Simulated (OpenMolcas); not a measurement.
# Ar³⁺: CASSCF and CASPT2 terms and fine-structure levels

Wanted: the level scheme of Ar³⁺ from active-space wave functions, then second-order correlation.

Program: OpenMolcas 26.06. Level of theory: state-averaged CASSCF and CASPT2, spin-orbit coupling by RASSI with atomic mean-field integrals. These are calculated values, not measurements, unless marked.

2 further runs of the same task are left out: 2 set aside as unsound or not needed.

## 1. What is computed

| Property | Result |
| --- | --- |
| Species | Ar³⁺ (argon, Z = 18, 15 electrons) |
| Basis | ANO-R3 [6s5p4d2f1g], 64 functions |
| Scalar Hamiltonian | X2C, finite nucleus |
| Inactive shells | 1s 2s 2p |
| Active space | 5 electrons in 8 orbitals (3s 3p 4s 4p) |
| Some configurations of this space | 3p5, 3s 3p4, 3s2 3p3 |
| Orbitals | optimised for each spin and parity, averaged over the low roots |

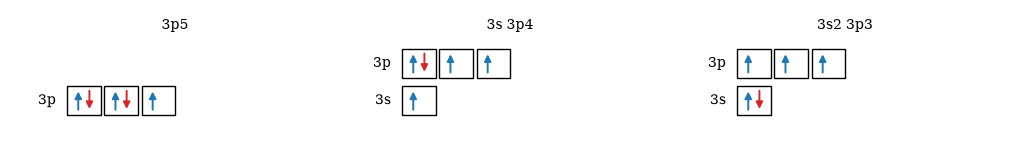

Occupation of the outer shells (arrows by Hund's rule).

Each step is its own input file, run in one work folder so that later steps find the files of earlier ones. Labels, J, g values, rates, χT and fits are worked out afterwards by a script from the matrices that RASSI stores.

## 2. Basis and integrals

a.inp reads:

```
&GATEWAY
Coord
1

Ar 0.0 0.0 0.0
Basis=ANO-R3
Group=XYZ
NoMove
AngMom=0.0 0.0 0.0
AMFI
&SEWARD
```

The run is started by

```
$ OMP_NUM_THREADS=1 MOLCAS_MEM=2252 MOLCAS_PROJECT=a pymolcas a.inp > a.log
```

The log of the run:

```text
Basis set label: AR.ANO-R...6S5P4D2F1G.

      Electronic valence basis set:
      ------------------
      Associated Effective Charge  18.000000 au
      Associated Actual Charge     18.000000 au
      Nuclear Model: Finite nucleus - Gaussian distribution
        Gaussian exponent, Xi/bohr**(-2):  3.57222E+08

      Shell  nPrim  nBasis  Cartesian Spherical Contaminant
         s      17       6        X
         p      12       5        X
         d       7       4                 X
         f       5       2                 X
         g       2       1                 X
                  Relativistic X2C integrals
                  Atomic mean-field integrals
```

## 3. A small preliminary run for start orbitals

a.inp reads:

```
&RASSCF
FileOrb=start.orb
Symmetry=2
Spin=4
nActEl=5 0 0
Inactive=2 3
Ras2=1 3
CIRoot=1 1 1
SDav=1
CIMx=300
Iter=120 100
PrWF=0.3
OrbListing=Nothing
MaxOrb=0
Atom
>>> COPY $Project.JobIph JOBPRE
```

Its output is not shown; its orbitals start the next step.

## 4. CASSCF: quartets of odd parity, 1 root

a.inp reads:

```
&RASSCF
FileOrb=start.orb
Symmetry=2
Spin=4
nActEl=5 0 0
Inactive=2 3
Ras2=2 6
CIRoot=1 1 1
SDav=234
CIMx=300
Iter=120 100
PrWF=0.3
OrbListing=Nothing
MaxOrb=0
Atom
>>> COPY $Project.JobIph JOB001
```

The run is started by

```
$ OMP_NUM_THREADS=1 MOLCAS_MEM=2252 MOLCAS_PROJECT=a pymolcas a.inp > a.log
```

The log of the run, cut to the lines that bear on the results:

```text
[...]
      Number of active orbitals                  8
[...]
      Spin quantum number                      1.5
[...]
      Active orbitals                            2   6
[...]
      Number of CSFs                           234
      Number of root(s) required                 1
[...]
 ###    WARNING: Large orbital rotation.                                     ###
 ###                                                                         ###
 ###                                                                         ###
[...]
      Convergence after  9 iterations
[...]
      Natural orbitals and occupation numbers for root  1
      sym 1:   1.996952   0.002158
      sym 2:   0.999195   0.999195   0.999195   0.001102   0.001102   0.001102
::    RASSCF root number  1 Total energy:   -525.69255141
```

## 5. Reference wave functions, doublets of odd parity, 8 roots

a.inp reads:

```
&RASSCF
FileOrb=start.orb
Symmetry=2
Spin=2
nActEl=5 0 0
Inactive=2 3
Ras2=2 6
CIRoot=8 8 1
SDav=516
CIMx=300
Iter=120 100
PrWF=0.3
OrbListing=Nothing
MaxOrb=0
Atom
>>> COPY $Project.JobIph JOB002
```

The run is started by

```
$ OMP_NUM_THREADS=1 MOLCAS_MEM=2252 MOLCAS_PROJECT=a pymolcas a.inp > a.log
```

The log of the run, cut to the lines that bear on the results:

```text
[...]
      Number of active orbitals                  8
[...]
      Spin quantum number                      0.5
[...]
      Active orbitals                            2   6
[...]
      Number of CSFs                           516
      Number of root(s) required                 8
[...]
      Convergence after  7 iterations
[...]
      Natural orbitals and occupation numbers for root  1
      sym 1:   1.997008   0.001894
      sym 2:   0.999003   0.999037   0.998847   0.001359   0.001323   0.001529
      Natural orbitals and occupation numbers for root  2
      sym 1:   1.997008   0.001894
      sym 2:   0.998907   0.999093   0.998888   0.001485   0.001263   0.001464
      Natural orbitals and occupation numbers for root  3
      sym 1:   1.997008   0.001894
      sym 2:   0.998946   0.998863   0.999079   0.001421   0.001512   0.001278
::    RASSCF root number  1 Total energy:   -525.57512691
::    RASSCF root number  2 Total energy:   -525.57512691
[...]
::    RASSCF root number  5 Total energy:   -525.57512691
::    RASSCF root number  6 Total energy:   -525.53016031
::    RASSCF root number  7 Total energy:   -525.53016031
::    RASSCF root number  8 Total energy:   -525.53016031
```

## 6. Reference wave functions, quartets of even parity, 3 roots

a.inp reads:

```
&RASSCF
FileOrb=start.orb
Symmetry=1
Spin=4
nActEl=5 0 0
Inactive=2 3
Ras2=2 6
CIRoot=3 3 1
SDav=270
CIMx=300
Iter=120 100
PrWF=0.3
OrbListing=Nothing
MaxOrb=0
Atom
>>> COPY $Project.JobIph JOB003
```

The run is started by

```
$ OMP_NUM_THREADS=1 MOLCAS_MEM=2252 MOLCAS_PROJECT=a pymolcas a.inp > a.log
```

The log of the run, cut to the lines that bear on the results:

```text
[...]
      Number of active orbitals                  8
[...]
      Spin quantum number                      1.5
[...]
      Active orbitals                            2   6
[...]
      Number of CSFs                           270
      Number of root(s) required                 3
[...]
 ###    WARNING: Large orbital rotation.                                     ###
 ###                                                                         ###
 ###                                                                         ###
[...]
      Convergence after  8 iterations
[...]
      Natural orbitals and occupation numbers for root  1
      sym 1:   0.999391   0.000876
      sym 2:   0.999111   0.999111   1.995840   0.000920   0.000920   0.003831
      Natural orbitals and occupation numbers for root  2
      sym 1:   0.999391   0.000876
      sym 2:   0.999111   1.995840   0.999111   0.000920   0.003831   0.000920
      Natural orbitals and occupation numbers for root  3
      sym 1:   0.999391   0.000876
      sym 2:   1.995840   0.999111   0.999111   0.003831   0.000920   0.000920
::    RASSCF root number  1 Total energy:   -525.11716101
::    RASSCF root number  2 Total energy:   -525.11716101
::    RASSCF root number  3 Total energy:   -525.11716101
```

## 7. Reference wave functions, doublets of even parity, 9 roots

a.inp reads:

```
&RASSCF
FileOrb=start.orb
Symmetry=1
Spin=2
nActEl=5 0 0
Inactive=2 3
Ras2=2 6
CIRoot=9 9 1
SDav=492
CIMx=300
Iter=120 100
PrWF=0.3
OrbListing=Nothing
MaxOrb=0
Atom
>>> COPY $Project.JobIph JOB004
```

The log of the run, cut to the lines that bear on the results:

```text
[...]
      Number of active orbitals                  8
[...]
      Spin quantum number                      0.5
[...]
      Active orbitals                            2   6
[...]
      Number of CSFs                           492
      Number of root(s) required                 9
[...]
      Convergence after  7 iterations
[...]
      Natural orbitals and occupation numbers for root  1
      sym 1:   0.999191   0.001287
      sym 2:   1.299282   0.771389   1.921788   0.002295   0.001225   0.003542
      Natural orbitals and occupation numbers for root  2
      sym 1:   0.999191   0.001287
      sym 2:   1.391785   1.873759   0.726918   0.002481   0.003446   0.001134
      Natural orbitals and occupation numbers for root  3
      sym 1:   0.999191   0.001287
      sym 2:   1.915100   0.763793   1.313567   0.003528   0.002324   0.001210
::    RASSCF root number  1 Total energy:   -524.89099561
::    RASSCF root number  2 Total energy:   -524.89099561
[...]
::    RASSCF root number  6 Total energy:   -524.77735004
::    RASSCF root number  7 Total energy:   -524.67402780
::    RASSCF root number  8 Total energy:   -524.67402780
::    RASSCF root number  9 Total energy:   -524.67402780
```

## 8. State interaction with spin-orbit coupling

a.inp reads:

```
&RASSI
NrOfJobIphs=4 1 8 3 9
1
1 2 3 4 5 6 7 8
1 2 3
1 2 3 4 5 6 7 8 9
IphNames
JOB001
JOB002
JOB003
JOB004
EJob
SpinOrbit
DIPRint=1.0
SOCoupling=1000.0
Subsets=2
MEES
Property=10
'ANGMOM' 1 'ANGMOM' 2 'ANGMOM' 3 'MLTPL  1' 1 'MLTPL  1' 2 'MLTPL  1' 3
'AMFI' 1 'AMFI' 2 'AMFI' 3 'MLTPL  2' 6
SOProperty=3
'ANGMOM' 1 'ANGMOM' 2 'ANGMOM' 3
```

The run is started by

```
$ OMP_NUM_THREADS=1 MOLCAS_MEM=2252 MOLCAS_PROJECT=a pymolcas a.inp > a.log
```

The log of the run, cut to the lines that bear on the results:

```text
SPIN-FREE ENERGIES:
  (Shifted by EMIN (a.u.) =       -525.6925514107)
 SF State       Relative EMIN(au)   Rel lowest level(eV)    D:o, cm**(-1)      L_eff
     1             0.0000000000        0.0000000000              0.0000         0.0
     2             0.1174244986        3.1952833852          25771.6985         2.0
     3             0.1174244986        3.1952833852          25771.6985         2.0
     4             0.1174244986        3.1952833852          25771.6985         2.0
     5             0.1174244986        3.1952833852          25771.6985         2.0
     6             0.1174244986        3.1952833852          25771.6985         2.0
     7             0.1623911009        4.4188869708          35640.7270         1.0
     8             0.1623911009        4.4188869708          35640.7270         1.0
     9             0.1623911009        4.4188869708          35640.7270         1.0
    10             0.5753904027       15.6571704892         126283.5965         1.0
[...]
Eigenvalues of complex Hamiltonian:
   -----------------------------------
  (Shifted by EMIN (a.u.) =       -525.6925514107)
 SO State       Relative EMIN(au)   Rel lowest level(eV)    D:o, cm**(-1)     J-value
     1            -0.0001557838        0.0000000000              0.0000         1.0
     2            -0.0001557838        0.0000000000              0.0000         1.3
     3            -0.0001557838        0.0000000000              0.0000         1.3
     4            -0.0001557838        0.0000000000              0.0000         1.0
     5             0.1166797978        3.1792581386          25642.4462         0.9
     6             0.1166797978        3.1792581386          25642.4462         1.4
     7             0.1166797978        3.1792581386          25642.4462         1.4
     8             0.1166797978        3.1792581386          25642.4462         0.8
     9             0.1174518856        3.2002677168          25811.8999         1.5
    10             0.1174518856        3.2002677168          25811.8999         1.5
    11             0.1174518856        3.2002677168          25811.8999         2.0
[...]
```

Time for these steps: 19 s (1 thread of Intel Xeon Platinum 8488C (Sapphire Rapids), shared host).

The roots that group into whole terms:

| configuration | term | E (cm-1) |
| --- | --- | --- |
| 3s2 3p3 | 4S* | 0.0 |
| 3s2 3p3 | 2D* | 25772 |
| 3s2 3p3 | 2P* | 35641 |
| 3s 3p4 | 4P | 126284 |
| 3s 3p4 | 2D | 175921 |
| 3s 3p4 | 2S | 200863 |

Levels with spin-orbit coupling, from the RASSI matrices grouped by J:

```
Configuration  Term    J  E (cm-1)      g  Leading %
      3s2 3p3   4S*  3/2       0.0  2.002        100
      3s2 3p3   2D*  3/2     25642  0.808         98
      3s2 3p3   2D*  5/2     25812  1.200        100
      3s2 3p3   2P*  1/2     35687  0.666        100
      3s2 3p3   2P*  3/2     35858  1.327         98
       3s 3p4    4P  5/2    125775  1.601        100
       3s 3p4    4P  3/2    126667  1.735        100
       3s 3p4    4P  1/2    127177  2.670        100
       3s 3p4    2D  3/2    175897  0.800        100
       3s 3p4    2D  5/2    176000  1.201        100
       3s 3p4    2S  1/2    200882  2.000        100
```

The table of levels holds 11 of 13 computed; the rest, higher up, is left out.

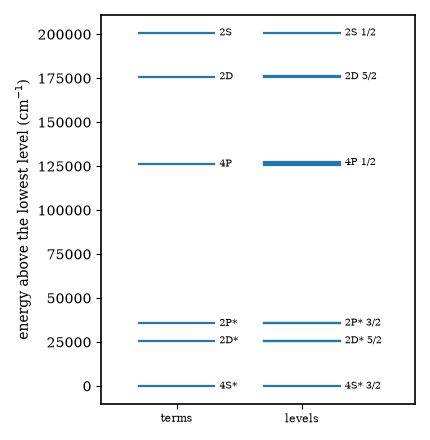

Terms (left) and the levels that spin-orbit coupling splits them into (right).

[end of part 1 of 2]
